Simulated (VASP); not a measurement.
# NiPS3: what each functional gives, and what it costs

How does the gap of NiPS3 depend on the functional? The levels: LDA, PBEsol, r2SCAN, TB-mBJ, SCAN and HSE06. The start is a computed cell from the Materials Project.

Program: VASP 6.6.1. Level of theory: LDA, spin-polarised from a ferromagnetic start; plane waves and PAW (Ni, P, S), in the first sound run; inputs show where later runs differ. Results are calculated unless marked as measured.

### 1. Starting point

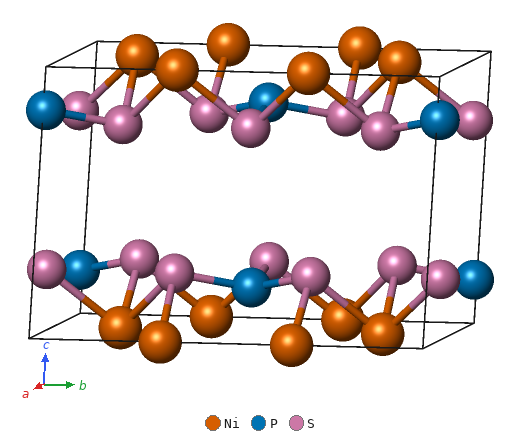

The cell as given, slightly off an axis (nickel orange, phosphorus blue, sulfur pink). This picture shows the conventional cell, with its axes. Some periodic images of atoms are drawn too.

Structure file:

```xyz
10
Lattice="2.9098 -5.0420 0.0000 2.9098 5.0420 0.0000 -1.9263 0.0000 6.6214" Properties=species:S:1:pos:R:3 pbc="T T T"
Ni    2.9098    1.6827    0.0000
Ni    2.9098   -1.6827    0.0000
P     0.0037    0.0000    1.0917
P     3.8895    0.0000    5.5297
S     1.0085    1.7433    1.5178
S     2.8847    1.7433    5.1036
S     0.0840    0.0000    5.1028
S     3.8093    0.0000    1.5186
S     1.0085   -1.7433    1.5178
S     2.8847   -1.7433    5.1036
```

### 2. Bands with LDA

Levels along the symmetry lines show where the bands peak and cross; KPOINTS_OPT computes them in the converged potential. LDA, the lowest rung, knows the local density alone.

File INCAR:

```
SYSTEM = NiPS3
PREC = Accurate
ENCUT = 400
EDIFF = 1E-06
NELM = 100
ISMEAR = 0
SIGMA = 0.02
LREAL = .FALSE.
ALGO = Normal
GGA = CA
NBANDS = 64
ISPIN = 2
MAGMOM = 1 1 0 0 0 0 0 0 0 0
LASPH = .TRUE.
LMAXMIX = 4
LORBIT = 11
LWAVE = .FALSE.
LCHARG = .FALSE.
KPAR = 2
NCORE = 4
```

File POSCAR:

```
NiPS3
1.0
    2.9097750000     -5.0420210000      0.0000000000
    2.9097750000      5.0420210000      0.0000000000
   -1.9263320000      0.0000000000      6.6214300000
Ni P S
2 2 6
Direct
    0.3331320000      0.6668680000      0.0000000000
    0.6668680000      0.3331320000      0.0000000000
    0.0552140000      0.0552140000      0.1648810000
    0.9447860000      0.9447860000      0.8351190000
    0.0762910000      0.4220480000      0.2292310000
    0.5779520000      0.9237090000      0.7707690000
    0.2695210000      0.2695210000      0.7706540000
    0.7304790000      0.7304790000      0.2293460000
    0.4220480000      0.0762910000      0.2292310000
    0.9237090000      0.5779520000      0.7707690000
```

File KPOINTS:

```
Automatic mesh
0
Gamma
3 3 2
0 0 0
```

File KPOINTS_OPT:

```
Line mode
12
Line-mode
Reciprocal
  0.00000000   0.00000000   0.00000000 GAMMA
 -0.33326251  -0.33326251   0.05512153 Y

 -0.33326251  -0.33326251   0.05512153 Y
 -0.37602631  -0.37602631   0.41792682 F

 -0.37602631  -0.37602631   0.41792682 F
 -0.29049872  -0.29049872   0.69231623 H

 -0.29049872  -0.29049872   0.69231623 H
  0.00000000   0.00000000   0.50000000 Z

  0.00000000   0.00000000   0.50000000 Z
 -0.50000000   0.50000000   0.50000000 I

 -0.50000000   0.50000000   0.50000000 I
 -0.62397369   0.37602631   0.58207318 F1

 -0.70950128   0.29049872   0.30768377 H1
 -0.66673749   0.33326251  -0.05512153 Y1

 -0.66673749   0.33326251  -0.05512153 Y1
 -0.50000000   0.50000000   0.00000000 X

 -0.50000000   0.50000000   0.00000000 X
  0.00000000   0.00000000   0.00000000 GAMMA

  0.00000000   0.00000000   0.00000000 GAMMA
 -0.50000000   0.00000000   0.00000000 N

 -0.50000000   0.00000000   0.50000000 M
  0.00000000   0.00000000   0.00000000 GAMMA
```

Potentials, in the order of the species: Ni, P and S (PBE family, release 64).

The run is started by

```
$ mpirun -np 8 vasp_std
```

What it wrote:

```text
[banner, memory and clock lines left out]
running    8 mpi-ranks, on    1 nodes
 distrk:  each k-point on    4 cores,    2 groups
 distr:  one band on    4 cores,    1 groups

 POSCAR found type information on POSCAR NiP S
 POSCAR found :  3 types and      10 ions
|                                                                             |
|               ----> ADVICE to this user running VASP <----                  |
|                                                                             |
|     You enforced a specific xc type in the INCAR file but a different       |
|     [... a line on the potential file left out ...]
|     I HOPE YOU KNOW WHAT YOU ARE DOING!                                     |
|                                                                             |

 LDA part: xc-table for (Slater(with rela. corr.)+CA(PZ))
 , standard interpolation
 POSCAR, INCAR and KPOINTS ok, starting setup
 FFT: planning ... GRIDC
 FFT: planning ... GRID_SOFT
 FFT: planning ... GRID
 WAVECAR not read
 entering main loop
       N       E                     dE             d eps       ncg     rms          rms(c)
DAV:   1     0.416559447315E+03    0.41656E+03   -0.21817E+04  2048   0.798E+02
DAV:   2    -0.513180096992E+01   -0.42169E+03   -0.38054E+03  2160   0.214E+02
DAV:   3    -0.571336166438E+02   -0.52002E+02   -0.49572E+02  2504   0.833E+01
DAV:   4    -0.589258947428E+02   -0.17923E+01   -0.17768E+01  2496   0.167E+01
DAV:   5    -0.589762721419E+02   -0.50377E-01   -0.50334E-01  2664   0.283E+00    0.288E+01
DAV:   6    -0.674397317019E+02   -0.84635E+01   -0.41404E+01  2800   0.728E+01    0.381E+01
DAV:   7    -0.556674172646E+02    0.11772E+02   -0.16825E+01  2664   0.653E+01    0.117E+01
DAV:   8    -0.559954719903E+02   -0.32805E+00   -0.39438E+00  3024   0.229E+01    0.804E+00
DAV:   9    -0.555546520140E+02    0.44082E+00   -0.11602E+00  2920   0.123E+01    0.167E+00
DAV:  10    -0.555637939833E+02   -0.91420E-02   -0.94316E-02  2512   0.120E+00    0.103E+00
DAV:  11    -0.555613372539E+02    0.24567E-02   -0.32436E-03  3176   0.497E-01    0.677E-01
DAV:  12    -0.555601741480E+02    0.11631E-02   -0.17676E-03  3136   0.396E-01    0.198E-01
DAV:  13    -0.555601840402E+02   -0.98922E-05   -0.61304E-04  2800   0.109E-01    0.134E-01
DAV:  14    -0.555601506409E+02    0.33399E-04   -0.22899E-05  3040   0.365E-02    0.953E-02
DAV:  15    -0.555601186445E+02    0.31996E-04   -0.23948E-05  3032   0.589E-02    0.352E-02
DAV:  16    -0.555601172968E+02    0.13478E-05   -0.12583E-05  2976   0.164E-02    0.150E-02
DAV:  17    -0.555601169530E+02    0.34378E-06   -0.68489E-07  1408   0.688E-03
   1 F= -.55560117E+02 E0= -.55560035E+02  d E =-.163742E-03  mag=    -0.0003
 Start KPOINTS_OPT (optional k-point list driver)
k-point batch [1-8\132]
       N       E                     dE             ncg
DAV:   1     0.331363672350E+04   -0.20552E+03     2048
DAV:   2     0.244124246250E+01   -0.33112E+04     2160
DAV:   3    -0.398609893222E+03   -0.40105E+03     2528
DAV:   4    -0.411998198972E+03   -0.13388E+02     2464
DAV:   5    -0.412309636407E+03   -0.31144E+00     2688
DAV:   6    -0.412321486794E+03   -0.11850E-01     2488
DAV:   7    -0.412322192702E+03   -0.70591E-03     3088
DAV:   8    -0.412322201689E+03   -0.89862E-05     2392
DAV:   9    -0.412322202300E+03   -0.61166E-06     1864
[...]
k-point batch [129-132\132]
       N       E                     dE             ncg
DAV:   1     0.457954978990E+04    0.11130E+04     1024
DAV:   2     0.294003979828E+04   -0.16395E+04     1080
DAV:   3     0.274019553825E+04   -0.19984E+03     1232
DAV:   4     0.273364139430E+04   -0.65541E+01     1280
DAV:   5     0.273348563128E+04   -0.15576E+00     1344
DAV:   6     0.273347992172E+04   -0.57096E-02     1296
DAV:   7     0.273347961504E+04   -0.30667E-03     1504
DAV:   8     0.273347961146E+04   -0.35838E-05     1200
DAV:   9     0.273347961120E+04   -0.25751E-06      888
```

Elapsed: 81 s, on 8 MPI ranks of Intel Xeon 6975P-C (Granite Rapids), shared host; peak memory 1.9 GiB.

Lines that name or quote the potential files are left out of all logs, and their timing lines are given in words.

Parts of OUTCAR (step 2):

```text
ion  position               nearest neighbor table
   1  0.333  0.667  0.000-   5 2.43   6 2.43   9 2.44  10 2.44   7 2.44   8 2.44
   2  0.667  0.333  0.000-   9 2.43  10 2.43   5 2.44   6 2.44   7 2.44   8 2.44
   3  0.055  0.055  0.165-   5 2.06   9 2.06   8 2.06   4 2.18
   4  0.945  0.945  0.835-   6 2.06  10 2.06   7 2.06   3 2.18
   5  0.076  0.422  0.229-   3 2.06   1 2.43   2 2.44
   6  0.578  0.924  0.771-   4 2.06   1 2.43   2 2.44
   7  0.270  0.270  0.771-   4 2.06   2 2.44   1 2.44
   8  0.730  0.730  0.229-   3 2.06   2 2.44   1 2.44
   9  0.422  0.076  0.229-   3 2.06   2 2.43   1 2.44
  10  0.924  0.578  0.771-   4 2.06   2 2.43   1 2.44

  LATTYP: Found a base centered monoclinic cell.
 ALAT       =     5.8195500000
 B/A-ratio  =     1.7327872430
 C/A-ratio  =     1.1849623040
 COS(beta)  =    -0.2793426189

 Subroutine GETGRP returns: Found  4 space group operations
 (whereof  4 operations were pure point group operations)

The static configuration has the point symmetry C_2h.

 Found      8 irreducible k-points:

   k-points           NKPTS =      8   k-points in BZ     NKDIM =      8   number of bands    NBANDS=     64

   dimension x,y,z NGX =    40 NGY =   40 NGZ =   48
   dimension x,y,z NGXF=    80 NGYF=   80 NGZF=   96

   ENCUT  =  400.0 eV  29.40 Ry    5.42 a.u.   9.49  9.49 11.25*2*pi/ulx,y,z

   NELECT =      66.0000    total number of electrons

 k-points in reciprocal lattice and weights: Automatic mesh
   0.00000000  0.00000000  0.00000000       0.056
   0.33333333  0.00000000 -0.00000000       0.222
   0.33333333  0.33333333 -0.00000000       0.111
  -0.33333333  0.33333333  0.00000000       0.111
   0.00000000  0.00000000  0.50000000       0.056
   0.33333333  0.00000000  0.50000000       0.222
   0.33333333  0.33333333  0.50000000       0.111
  -0.33333333  0.33333333  0.50000000       0.111

 average (electrostatic) potential at core
       1 -85.9028       2 -85.9028       3 -85.3413       4 -85.3413       5 -87.2261
       6 -87.2261       7 -87.2249       8 -87.2249       9 -87.2261      10 -87.2261

 E-fermi :   4.7779

 spin component 1
 k-point     1 :       0.0000    0.0000    0.0000
  band No.  band energies     occupation
    ...
     29       3.4937      1.00000
     30       3.6917      1.00000
     31       3.7109      1.00000
     32       4.5275      1.00000
     33       4.6331      1.00000
     34       5.1075      0.00000
     35       5.1395      0.00000
     36       6.6564      0.00000
     37       7.1049      0.00000
     38       7.7307      0.00000
    ...

 k-point     2 :       0.3333    0.0000   -0.0000
  band No.  band energies     occupation
    ...
     29       3.5750      1.00000
     30       3.6665      1.00000
     31       3.7082      1.00000
     32       4.4251      1.00000
     33       4.5082      1.00000
     34       4.9192      0.00000
     35       5.0163      0.00000
     36       7.1875      0.00000
     37       7.2095      0.00000
     38       7.7569      0.00000
    ...

 k-point     3 :       0.3333    0.3333   -0.0000
  band No.  band energies     occupation
    ...
     29       3.5686      1.00000
     30       3.6207      1.00000
     31       3.7768      1.00000
     32       4.4478      1.00000
     33       4.7259      0.99988
     34       4.8574      0.00000
     35       5.3415      0.00000
     36       6.2475      0.00000
     37       6.9108      0.00000
     38       7.4680      0.00000
    ...

 k-point     4 :      -0.3333    0.3333    0.0000
  band No.  band energies     occupation
    ...
     29       3.5632      1.00000
     30       3.6682      1.00000
     31       3.6805      1.00000
     32       4.3988      1.00000
     33       4.5187      1.00000
     34       5.0568      0.00000
     35       5.1638      0.00000
     36       7.1234      0.00000
     37       7.2398      0.00000
     38       7.6784      0.00000
    ...

 k-point     5 :       0.0000    0.0000    0.5000
  band No.  band energies     occupation
    ...
     29       3.6309      1.00000
     30       3.6805      1.00000
     31       3.6995      1.00000
     32       4.5278      1.00000
     33       4.6391      1.00000
     34       5.1304      0.00000
     35       5.1568      0.00000
     36       6.8243      0.00000
     37       7.1534      0.00000
     38       7.6749      0.00000
    ...

 k-point     6 :       0.3333    0.0000    0.5000
  band No.  band energies     occupation
    ...
     29       3.5939      1.00000
     30       3.6425      1.00000
     31       3.7940      1.00000
     32       4.3992      1.00000
     33       4.5220      1.00000
     34       4.9358      0.00000
     35       5.1975      0.00000
     36       7.0949      0.00000
     37       7.2694      0.00000
     38       7.6181      0.00000
    ...

  Total       -8.2144782     -7.9828441     -7.3155182      0.0000000      0.0000000      0.0183795
  in kB      -67.7399259    -65.8297769    -60.3267367      0.0000000      0.0000000      0.1515644
  external PRESSURE =     -64.6321465 kB  Pullay stress =       0.0000000 kB

  energy-cutoff  :      400.00
  volume of cell :      194.29
      direct lattice vectors                 reciprocal lattice vectors
     2.909775000 -5.042021000  0.000000000     0.171834592 -0.099166584  0.049990783
     2.909775000  5.042021000  0.000000000     0.171834592  0.099166584  0.049990783
    -1.926332000  0.000000000  6.621430000     0.000000000  0.000000000  0.151024779

 POSITION                                       TOTAL-FORCE (eV/Angst)
 -----------------------------------------------------------------------------------
      2.90977      1.68270      0.00000         0.000000      0.002304      0.000000
      2.90977     -1.68270      0.00000        -0.000000     -0.002304      0.000000
      0.00371      0.00000      1.09175        -0.030421      0.000000      0.336675
      3.88951      0.00000      5.52968         0.030421      0.000000     -0.336675
      1.00848      1.74331      1.51784         0.000267     -0.000912     -0.701257
      2.88474      1.74331      5.10359        -0.000267     -0.000912      0.701257
      0.08396      0.00000      5.10283        -0.041997      0.000000      0.718183
      3.80926      0.00000      1.51860         0.041997      0.000000     -0.718183
      1.00848     -1.74331      1.51784         0.000267      0.000912     -0.701257
      2.88474     -1.74331      5.10359        -0.000267      0.000912      0.701257
 -----------------------------------------------------------------------------------
    total drift:                                0.000000     -0.000000     -0.000000

  FREE ENERGIE OF THE ION-ELECTRON SYSTEM (eV)
  ---------------------------------------------------
  free  energy   TOTEN  =       -55.5601169530 eV

  energy  without entropy=      -55.5599532105  energy(sigma->0) =      -55.56003508

 total charge
# of ion       s       p       d       tot
------------------------------------------
    1        0.364   0.404   8.365   9.132
    2        0.364   0.404   8.365   9.132
    3        0.992   1.428   0.000   2.419
    4        0.992   1.428   0.000   2.419
    5        1.360   2.264   0.000   3.624
    6        1.360   2.264   0.000   3.624
    7        1.359   2.266   0.000   3.625
    8        1.359   2.266   0.000   3.625
    9        1.360   2.264   0.000   3.624
   10        1.360   2.264   0.000   3.624
--------------------------------------------------
tot         10.867  17.252  16.730  44.850

 magnetization (x)
# of ion       s       p       d       tot
------------------------------------------
    1       -0.000  -0.000  -0.000  -0.000
    2       -0.000  -0.000  -0.000  -0.000
    3        0.000   0.000   0.000   0.000
    4        0.000   0.000   0.000   0.000
    5        0.000   0.000   0.000   0.000
    6        0.000   0.000   0.000   0.000
    7        0.000   0.000   0.000   0.000
    8        0.000   0.000   0.000   0.000
    9        0.000   0.000   0.000   0.000
   10        0.000   0.000   0.000   0.000
--------------------------------------------------
tot          0.000   0.000  -0.000  -0.000

[... 6 further parts left out ...]
```

The moments of the start collapse, so the state is non-magnetic; other starts or orders were not tried. The k-mesh is coarse for a metal. The PAW data sets were made with PBE, though LDA sets exist; this is a small mismatch. At this level the cell is under a tension of 6.5 GPa, so at these settings it is away from equilibrium.

This step gave:

| Item | Value |
| --- | --- |
| SCF cycles | 17 |
| electrons | 66 |
| bands | 64 |
| irreducible k-points | 8 |
| symmetry operations | 4 |
| free energy (TOTEN) | -55.5601 eV |
| energy at zero smearing | -55.5600 eV |
| Fermi energy | 4.778 eV |
| pressure | -6.463 GPa |
| metallic | yes |

Both spin channels agree. Electronic bands along the path, in eV, zero at the Fermi level; # counts the bands kept:

```tsv
point	#23	#24	#25	#26	#27	#28	#29	#30
Γ	-1.09	-1.07	-0.25	-0.14	0.33	0.36	1.88	2.33
Y	-1.15	-1.00	-0.39	-0.09	0.08	0.56	1.46	2.12
F	-1.17	-1.02	-0.53	-0.12	0.03	0.53	1.66	2.13
H	-1.15	-1.02	-0.46	0.08	0.26	0.54	1.65	2.14
Z	-1.10	-1.08	-0.25	-0.14	0.35	0.38	2.05	2.38
I	-1.09	-1.01	-0.52	-0.30	0.25	0.30	2.06	2.38
F1	-1.17	-1.02	-0.53	-0.12	0.03	0.53	1.66	2.13
jump to H1	-1.15	-1.02	-0.46	0.08	0.26	0.54	1.65	2.14
Y1	-1.15	-1.00	-0.39	-0.09	0.08	0.56	1.46	2.12
X	-1.11	-1.08	-0.49	-0.21	0.42	0.46	2.08	2.27
Γ	-1.09	-1.07	-0.25	-0.14	0.33	0.36	1.88	2.33
N	-1.09	-1.08	-0.46	-0.27	0.21	0.38	2.07	2.38
jump to M	-1.10	-1.05	-0.49	-0.31	0.37	0.46	2.07	2.27
Γ	-1.09	-1.07	-0.25	-0.14	0.33	0.36	1.88	2.33
```

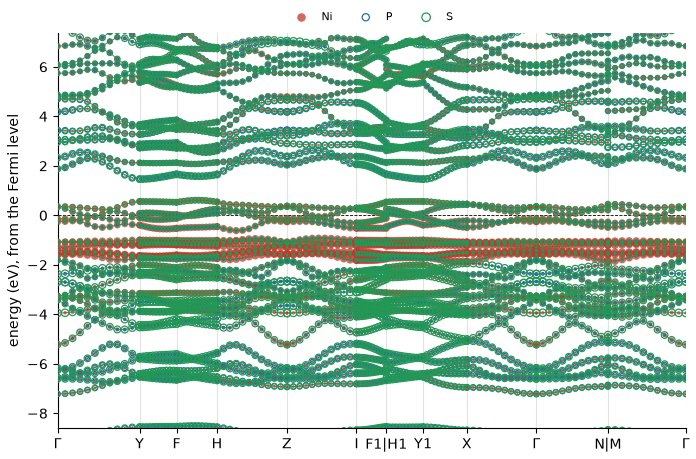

Electronic bands along the path; dots are coloured as in the legend, and their area grows with the weight.

The spin moment in the PAW sphere vanishes on all atoms.

Force by atom:

```tsv
atom	x (eV/Å)	y (eV/Å)	z (eV/Å)	size
Ni1	0.000	0.002	0.000	0.002
Ni2	0.000	-0.002	0.000	0.002
P3	-0.030	0.000	0.337	0.338
P4	0.030	0.000	-0.337	0.338
S5	0.000	-0.001	-0.701	0.701
S6	0.000	-0.001	0.701	0.701
S7	-0.042	0.000	0.718	0.719
S8	0.042	0.000	-0.718	0.719
S9	0.000	0.001	-0.701	0.701
S10	0.000	0.001	0.701	0.701
```

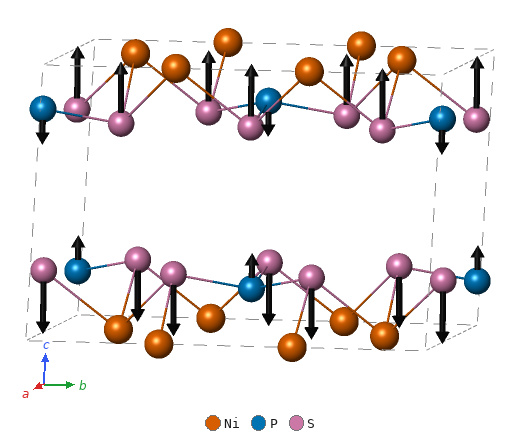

Force as arrows, the longest 0.719 eV/Å. Some periodic images of atoms are drawn too.

There is no gap at this level.

(Part 1 of 4 ends here.)

[Lines on the potential files, build, host, timing and source positions are cut from VASP's logs without a mark.]

[Logs are printed without paths, hosts, clocks, repeated set-up lines and the standing remarks that a program may print on its own settings, such as how far it seeks lower states.]

[Hosts, paths, dates, database ids (printed as entryN), source tags and the programs' standing remarks are cut or masked in the printed files.]

[A measured line is paired with the nearest computed mode of its activity, which favours agreement.]

[In band tables of VASP the shares of atoms and orbitals are scaled to a sum of 1 inside the atoms' spheres.]
